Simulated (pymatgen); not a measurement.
# X-ray and neutron powder patterns of Ba₂NCl

Ba₂NCl in the trigonal space group R3̄m, with a = 4.132 Å and c = 22.944 Å (computed by DFT). Both patterns were computed from this one structure by kinematic theory, for Cu Kα radiation (1.5418 Å) and neutrons of 1.225 Å (nuclear scattering alone). The axis d doesn’t depend on the wavelength, so lines of the same planes stand at the same place.

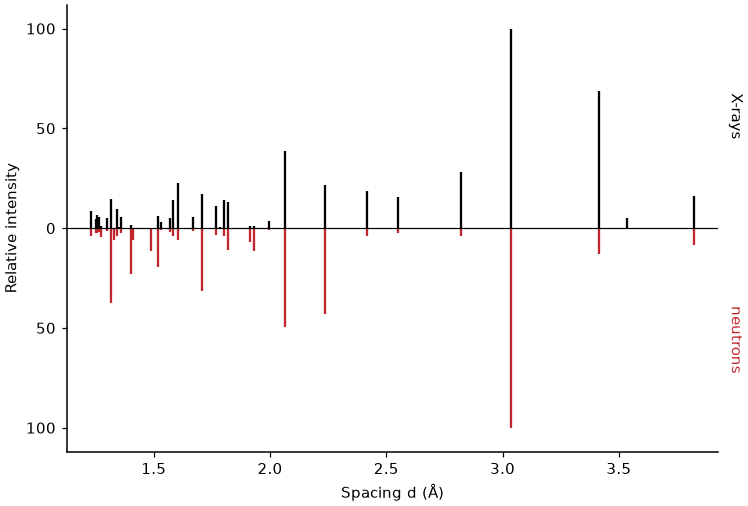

(104), at d = 3.036 Å, is the strongest line with both in the range shown. (012) goes from 69 % with X-rays to 13 % with neutrons. X-rays scatter from electrons, so Ba with 56 of them outweighs N with 7, and the atoms' scattering falls off towards small d. Neutrons scatter from nuclei, without such a fall-off, and with scattering lengths that have nothing to do with the number of electrons: 5.1 fm for Ba, 9.6 fm for Cl and 9.4 fm for N. The X-ray pattern was computed with the atoms at rest, the neutron pattern with B factors of 0.3 to 0.5 Å². Both patterns are scaled to their strongest line in the range shown; lines under about 0.5 % are missing. The structure is taken as given: this run doesn't tell whether it is the form that the compound takes at room conditions.

Measured cost of the runs behind these results (pymatgen, Ba2NCl), all on 1 thread of Arm Neoverse V2, shared host:

| run | wall time |
| --- | --- |
| X-ray powder pattern | 1.2 s |
| neutron powder pattern | 1.2 s |
